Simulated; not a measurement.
# KF: projected density of states

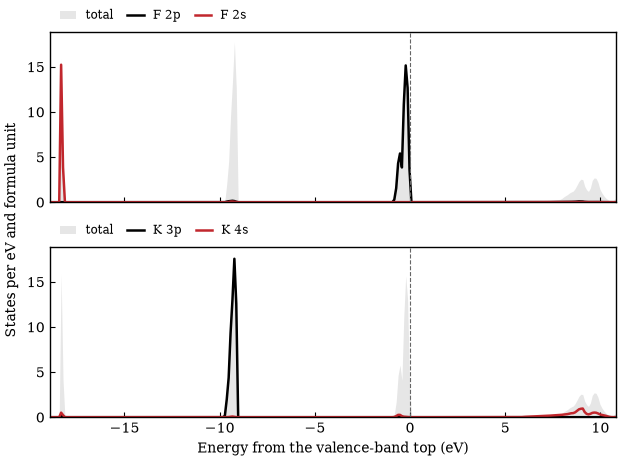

Carobbiite (KF) (space group Fm3̄m, No. 225), with a = 5.344 Å. Computed with LDA (a plane-wave cutoff of 420 eV and 10 × 10 × 10 k-points); the density of states was taken on 16 × 16 × 16 k-points. Zero is the top of the valence band. Much of the empty weight without a curve is what the projection leaves unassigned; part of that should be K 3d, which it lacks.

At the top of the valence band, within 1 eV of its edge, the states are almost purely F 2p (96 %). A gap of 5.8 eV follows; the lowest empty states (up to 1.5 eV above the edge) are mainly K 4s (82 %) with F 2s (10 %). Three groups of filled states stand apart in the plot, at least 8.3 eV from each other: 6 electrons per formula unit between −0.8 and 0.0 eV (F 2p leads), 6 electrons per formula unit between −9.7 and −9.1 eV (K 3p leads) and 2 electrons per formula unit between −18.3 and −18.2 eV (F 2s leads).

LDA as a rule gives too small a gap.

Measured cost: 2.4 s on 2 threads of Arm Neoverse V2, shared host (SCF, bands and DOS, LDA, KF, 2 atoms, k-mesh 10×10×10, cutoff 420 eV, dense mesh 16×16×16).
